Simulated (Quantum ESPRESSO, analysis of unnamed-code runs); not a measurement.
# Exciting NV (−1) in C (Fd-3m) with typed occupations (Quantum ESPRESSO), part 2 of 2

Aim: an excitation within one spin channel of NV in C (Fd-3m) at charge −1. Model: a cell of 64 host atoms with 1 site emptied and 1 N put on a site of the host.

Quantum ESPRESSO 7.5; Quantum ESPRESSO plane-wave DFT, PBE, GBRV 1.5 PBE potentials; Delta-SCF excited state of a defect supercell.

So far: The structure; Relaxation of the ground state.

## Step 3: Relaxation with one electron moved

Level of this step: Quantum ESPRESSO plane-wave DFT, PBE, GBRV 1.5 PBE potentials; Delta-SCF by typed occupations, relaxation of all atoms (Quantum ESPRESSO).

With occupations typed band by band, the forces are those of the excited state. The program orders bands by energy in each iteration, so the occupations follow the order, not the orbital.

One spin-down electron is taken from band 126 and put into bands 127 to 128, in equal parts; the levels lie 1.83 eV apart.

pw.in reads:

```
&CONTROL
  calculation = 'relax'
  prefix = 'pwscf'
  outdir = './tmp'
  pseudo_dir = './pseudo'
  tprnfor = .true.
  disk_io = 'low'
  nstep = 90
  forc_conv_thr = 0.00047
  etot_conv_thr = 0.0001
/
&SYSTEM
  ibrav = 0
  nat = 63
  ntyp = 2
  ecutwfc = 45
  ecutrho = 360
  nbnd = 136
  occupations = 'from_input'
  nspin = 2
  starting_magnetization(1) = 0.125
  starting_magnetization(2) = 0.1
  tot_charge = -1
  nosym = .true.
/
&ELECTRONS
  conv_thr = 6d-08
  electron_maxstep = 140
  mixing_beta = 0.25
  startingpot = 'file'
  startingwfc = 'file'
/
&IONS
  ion_dynamics = 'bfgs'
/
ATOMIC_SPECIES
C     12.0110 c_pbe_v1.2.uspp.F.UPF
N     14.0070 n_pbe_v1.2.uspp.F.UPF
CELL_PARAMETERS angstrom
   7.1418918431    0.0000000000    0.0000000000
   0.0000000000    7.1418918431    0.0000000000
   0.0000000000    0.0000000000    7.1418918431
ATOMIC_POSITIONS angstrom
C     -0.0053375491   -0.0014777001   -0.0006947062
C      0.0027220507    1.7873466144    1.7908892567
[... 13 atom lines left out ...]
N      2.5823354912    2.5863179316    4.5533758889
[... 6 atom lines left out ...]
C      2.6166253503    4.5399485121    2.5996472970
[... 14 atom lines left out ...]
C      4.5360302962    2.6207355560    2.5996852982
[... 5 atom lines left out ...]
C      5.3376469637    1.8023101259    3.5581930879
[... 13 atom lines left out ...]
C      5.3377093762    3.5813632710    5.3373514933
[... 1 atom line left out ...]
C      4.5359787934    4.5398799133    4.5189137151
[... 2 atom lines left out ...]
C      6.2542761018    6.2581586129    4.4551657638
K_POINTS gamma
OCCUPATIONS
1 1 1 1 1 1 1 1 1 1
1 1 1 1 1 1 1 1 1 1
1 1 1 1 1 1 1 1 1 1
1 1 1 1 1 1 1 1 1 1
1 1 1 1 1 1 1 1 1 1
1 1 1 1 1 1 1 1 1 1
1 1 1 1 1 1 1 1 1 1
1 1 1 1 1 1 1 1 1 1
1 1 1 1 1 1 1 1 1 1
1 1 1 1 1 1 1 1 1 1
1 1 1 1 1 1 1 1 1 1
1 1 1 1 1 1 1 1 1 1
1 1 1 1 1 1 1 1 0 0
0 0 0 0 0 0

1 1 1 1 1 1 1 1 1 1
1 1 1 1 1 1 1 1 1 1
1 1 1 1 1 1 1 1 1 1
1 1 1 1 1 1 1 1 1 1
1 1 1 1 1 1 1 1 1 1
1 1 1 1 1 1 1 1 1 1
1 1 1 1 1 1 1 1 1 1
1 1 1 1 1 1 1 1 1 1
1 1 1 1 1 1 1 1 1 1
1 1 1 1 1 1 1 1 1 1
1 1 1 1 1 1 1 1 1 1
1 1 1 1 1 1 1 1 1 1
1 1 1 1 1 0 0.5 0.5 0 0
0 0 0 0 0 0
```

The run is started by

```bash
OMP_NUM_THREADS=1 mpirun -n 4 pw.x -in pw.in > pw.out
```

Output:

```text
[shortened: banners, details of potentials and solvers, and blank lines are left out]
[banner, memory and clock lines left out]
     gamma-point specific algorithms are used
     bravais-lattice index     =            0
     lattice parameter (alat)  =      13.4962  a.u.
     unit-cell volume          =    2458.3086 (a.u.)^3
     number of atoms/cell      =           63
     number of atomic types    =            2
     number of electrons       =       254.00
     number of Kohn-Sham states=          136
     kinetic-energy cutoff     =      45.0000  Ry
     charge density cutoff     =     360.0000  Ry
     scf convergence threshold =      6.0E-08
     mixing beta               =       0.2500
     number of iterations used =            8  plain     mixing
     energy convergence thresh.=      1.0E-04
     force convergence thresh. =      4.7E-04
     Exchange-correlation= SLA  PW   PBE  PBE
                           (   1   4   3   4   0   0   0)
     nstep                     =           90
     crystal axes: (cart. coord. in units of alat)
               a(1) = (   1.000000   0.000000   0.000000 )
               a(2) = (   0.000000   1.000000   0.000000 )
               a(3) = (   0.000000   0.000000   1.000000 )
     PseudoPot. # 1 for C  read from file:
     c_pbe_v1.2.uspp.F.UPF
     Pseudo is Ultrasoft + core correction, Zval =  4.0
     PseudoPot. # 2 for N  read from file:
     n_pbe_v1.2.uspp.F.UPF
     Pseudo is Ultrasoft + core correction, Zval =  5.0
     atomic species   valence    mass     pseudopotential
     C                 4.00    12.01100     C ( 1.00)
     N                 5.00    14.00700     N ( 1.00)
     Starting magnetic structure
     atomic species   magnetization
     C               0.125
     N               0.100
     No symmetry found
     site n.     atom                  positions (alat units)
         1        C      tau(   1) = (  -0.0007474  -0.0002069  -0.0000973  )
[...]
number of k points=     1
                       cart. coord. in units 2pi/alat
        k(    1) = (   0.0000000   0.0000000   0.0000000), wk =   1.0000000
     Dense  grid:   141621 G-vectors     FFT dimensions: (  81,  81,  81)
     Smooth grid:    50189 G-vectors     FFT dimensions: (  60,  60,  60)
     Occupations read from input
      Spin-up
        1.0000   1.0000   1.0000   1.0000   1.0000   1.0000   1.0000   1.0000
[...]
Spin-down
        1.0000   1.0000   1.0000   1.0000   1.0000   1.0000   1.0000   1.0000
[...]
Generating pointlists ...
     new r_m :   0.0850 (alat units)  1.1473 (a.u.) for type    1
     new r_m :   0.0850 (alat units)  1.1473 (a.u.) for type    2
     The initial density is read from file :
     ./tmp/pwscf.save/charge-density
[...]
-8.6850  -7.3405  -6.2796  -6.2796  -6.1298  -6.1298  -5.8907  -5.0610
[...]
k = 0.0000 0.0000 0.0000 (  6267 PWs)   bands (ev):
    -8.6337  -7.2462  -6.2587  -6.2586  -6.0969  -6.0968  -5.8547  -5.0117
[...]
highest occupied, lowest unoccupied level (ev):    15.1294   14.1365
!    total energy              =    -729.93847500 Ry
     estimated scf accuracy    <       0.00000005 Ry
[...]
total magnetization       =     2.00 Bohr mag/cell
     absolute magnetization    =     2.20 Bohr mag/cell
     convergence has been achieved in  11 iterations
     Forces acting on atoms (cartesian axes, Ry/au):
     atom    1 type  1   force =     0.00142907    0.00149094   -0.00159482
[...]
Total force =     0.118929     Total SCF correction =     0.000539
[...]
number of scf cycles    =   1
     number of bfgs steps    =   0
     energy             new  =    -729.9384750025 Ry
     new trust radius        =       0.0460306315 bohr
[...]
ATOMIC_POSITIONS (angstrom)
C               -0.0045813187       -0.0006887299       -0.0015386510
[...]
Self-consistent Calculation
[...]
k = 0.0000 0.0000 0.0000 (  6267 PWs)   bands (ev):
[...]
k = 0.0000 0.0000 0.0000 (  6267 PWs)   bands (ev):
[...]
highest occupied, lowest unoccupied level (ev):    15.0498   14.3075
!    total energy              =    -729.94814255 Ry
[...]
convergence has been achieved in   8 iterations
     Forces acting on atoms (cartesian axes, Ry/au):
[...]
Total force =     0.004221     Total SCF correction =     0.000052
[...]
number of scf cycles    =   6
     number of bfgs steps    =   5
     energy             old  =    -729.9480437387 Ry
     energy             new  =    -729.9481425466 Ry
     CASE: energy            _new < energy            _old
     new trust radius        =       0.0018374131 bohr
[...]
ATOMIC_POSITIONS (angstrom)
[...]
Self-consistent Calculation
[...]
k = 0.0000 0.0000 0.0000 (  6267 PWs)   bands (ev):
    -8.6420  -7.2478  -6.2908  -6.2908  -6.1490  -6.1490  -5.8920  -5.0406
[...]
k = 0.0000 0.0000 0.0000 (  6267 PWs)   bands (ev):
    -8.5960  -7.1556  -6.2686  -6.2686  -6.1130  -6.1130  -5.8558  -4.9905
[...]
highest occupied, lowest unoccupied level (ev):    15.0503   14.3070
!    total energy              =    -729.94815995 Ry
[...]
convergence has been achieved in   7 iterations
     Forces acting on atoms (cartesian axes, Ry/au):
     atom    1 type  1   force =    -0.00019032   -0.00019099    0.00019072
[...]
Total force =     0.002360     Total SCF correction =     0.000031
[...]
bfgs converged in   7 scf cycles and   6 bfgs steps
[...]
End of BFGS Geometry Optimization
     Final energy             =    -729.9481599538 Ry
[...]
ATOMIC_POSITIONS (angstrom)
C               -0.0067941822       -0.0028985261        0.0006156493
```

Step by step:

| step | energy less that of the first step (eV) |
| --- | --- |
| 0 | 0.0000 |
| 1 | -0.0859 |
| 2 | -0.1137 |
| 3 | -0.1275 |
| 4 | -0.1302 |
| 5 | -0.1315 |
| 6 | -0.1318 |

The atoms that moved most (Å):

| atom | dx | dy | dz | length |
| --- | --- | --- | --- | --- |
| C38 | 0.015 | -0.042 | -0.015 | 0.048 |
| C60 | 0.015 | 0.015 | 0.042 | 0.048 |
| C23 | -0.042 | 0.015 | -0.015 | 0.047 |
| N16 | 0.021 | 0.021 | -0.021 | 0.037 |
| C27 | 0.010 | 0.017 | -0.010 | 0.022 |
| C42 | 0.017 | 0.010 | -0.010 | 0.022 |
| C12 | 0.010 | 0.010 | -0.017 | 0.022 |
| C34 | 0.009 | -0.010 | -0.008 | 0.016 |

From the first step to the last the energy fell by 0.132 eV, and the largest move was 0.048 Å (C38 and 2 other atoms alike).

## Step 4: Single points along the line

The straight line between the two minima reduces the change of structure to one coordinate; points past both ends test how harmonic the wells are.

R(λ) = R₀ + λ (R₁ − R₀), centre of mass held: λ = 0 is the minimum of the ground state, λ = 1 that of the excited state. One of the runs, excited state at λ = 0:

pw.in: that of step 3 with these lines changed.

```diff
@@ -1,3 +1,3 @@
 &CONTROL
-  calculation = 'relax'
+  calculation = 'scf'
   prefix = 'pwscf'
@@ -7,5 +7,2 @@
   disk_io = 'low'
-  nstep = 90
-  forc_conv_thr = 0.00047
-  etot_conv_thr = 0.0001
 /
@@ -31,5 +28,2 @@
   startingwfc = 'file'
-/
-&IONS
-  ion_dynamics = 'bfgs'
 /
```

Output:

```text
[shortened: banners, details of potentials and solvers, and blank lines are left out]
[banner, memory and clock lines left out]
     gamma-point specific algorithms are used
     bravais-lattice index     =            0
     lattice parameter (alat)  =      13.4962  a.u.
     unit-cell volume          =    2458.3086 (a.u.)^3
     number of atoms/cell      =           63
     number of atomic types    =            2
     number of electrons       =       254.00
     number of Kohn-Sham states=          136
     kinetic-energy cutoff     =      45.0000  Ry
     charge density cutoff     =     360.0000  Ry
     scf convergence threshold =      6.0E-08
     mixing beta               =       0.2500
     number of iterations used =            8  plain     mixing
     Exchange-correlation= SLA  PW   PBE  PBE
                           (   1   4   3   4   0   0   0)
     crystal axes: (cart. coord. in units of alat)
               a(1) = (   1.000000   0.000000   0.000000 )
[...]
total energy              =    -729.92072524 Ry
     estimated scf accuracy    <       0.52569864 Ry
     total magnetization       =     2.00 Bohr mag/cell
[...]
iteration # 11     ecut=    45.00 Ry     beta= 0.25
[...]
k = 0.0000 0.0000 0.0000 (  6267 PWs)   bands (ev):
    -8.6850  -7.3406  -6.2796  -6.2796  -6.1299  -6.1298  -5.8908  -5.0610
[...]
k = 0.0000 0.0000 0.0000 (  6267 PWs)   bands (ev):
    -8.6337  -7.2460  -6.2587  -6.2586  -6.0969  -6.0968  -5.8548  -5.0117
[...]
highest occupied, lowest unoccupied level (ev):    15.1300   14.1360
!    total energy              =    -729.93847502 Ry
     estimated scf accuracy    <       0.00000005 Ry
[...]
total magnetization       =     2.00 Bohr mag/cell
     absolute magnetization    =     2.20 Bohr mag/cell
     convergence has been achieved in  11 iterations
     Forces acting on atoms (cartesian axes, Ry/au):
     atom    1 type  1   force =     0.00142993    0.00149197   -0.00159580
[...]
Total force =     0.118972     Total SCF correction =     0.000509
```

Energies over each state's relaxed minimum (eV):

| λ | Q (amu½ Å) | excited state | ground state |
| --- | --- | --- | --- |
| -0.4 | -0.161 | 0.2592 | 0.0185 |
| 0 | 0.000 | 0.1318 | 0.0000 |
| 0.5 | 0.201 | 0.0326 | 0.0309 |
| 1 | 0.403 | 0.0000 | 0.1216 |
| 1.4 | 0.564 | 0.0217 | 0.2368 |

## Step 5: Configuration-coordinate diagram

Each curve is fitted by a parabola E = ½ Ω² Q² through its minimum; S = relaxation energy / ħΩ.

ΔQ = 0.403 amu½ Å, ΔR = 0.115 Å, modal mass 12.2 amu.

| state | ħΩ (meV) | relaxation energy (eV) | S | largest miss (meV) |
| --- | --- | --- | --- | --- |
| excited state | 82.5 | 0.132 | 1.60 | 0.5 |
| ground state | 78.9 | 0.122 | 1.54 | 0.9 |

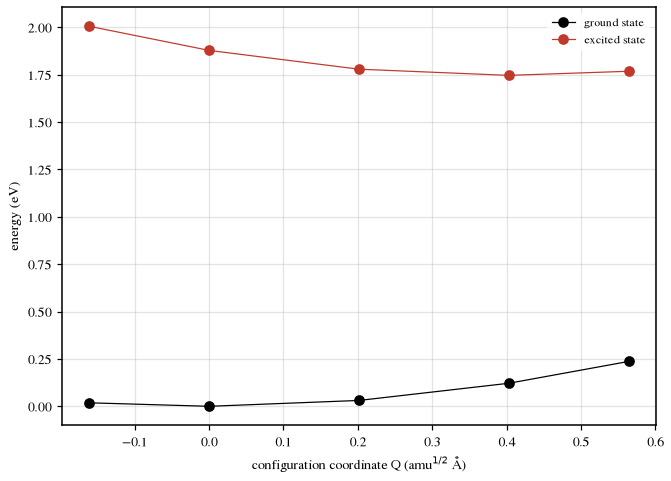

The computed points of both states, on one scale.

## Step 6: Summary of results

| Property | Result |
| --- | --- |
| relaxed excitation energy (PBE) | 1.75 eV |
| vertical energy up | 1.88 eV |
| vertical energy down | 1.63 eV |
| ΔQ | 0.40 amu½ Å |
| Huang–Rhys factor on the line (ground state) | 1.5 |
| zero-phonon line (PBE), computed and measured | 1.747 and 1.945 eV |

What this shows: The relaxed excitation costs 1.75 eV, with vertical energies of 1.88 eV up and 1.63 eV down. From the minimum of the ground state to that of the excited state the largest moves are 0.04 to 0.05 Å, by 3 C and 1 N atoms, 1.7 Å from the defect's centre. The vertical energy up is 0.05 eV above the difference of the two Kohn–Sham levels. Both levels gather near the centre or stand apart from the bands in the table of levels, so this is read as a transition between defect levels. The occupation is shared over close levels; a relaxation onto one of them, such as a Jahn–Teller distortion, wasn't tried, so ΔQ and S leave it out. Against the measured 1.945 eV (arxiv:1807.08889), the computed zero-phonon line (PBE) is 1.747 eV: 0.198 eV too low (10 %). No dipole was computed. Other multiplets of this configuration, such as singlets, are out of reach. Limits: one start from small random displacements, which can miss a deeper distorted minimum; one cell of 63 atoms at the zone centre, images 7.1 Å apart; that one point can miss the host's band edges, so a level near an edge may be bound by the sampling alone; PBE makes the gap too small and tends to spread out bound carriers.

[Logs are printed without paths, hosts, clocks, repeated set-up lines and the standing remarks that a program may print on its own settings, such as how far it seeks lower states.]

[Hosts, paths, dates, database ids (printed as entryN), source tags and the programs' standing remarks are cut or masked in the printed files.]
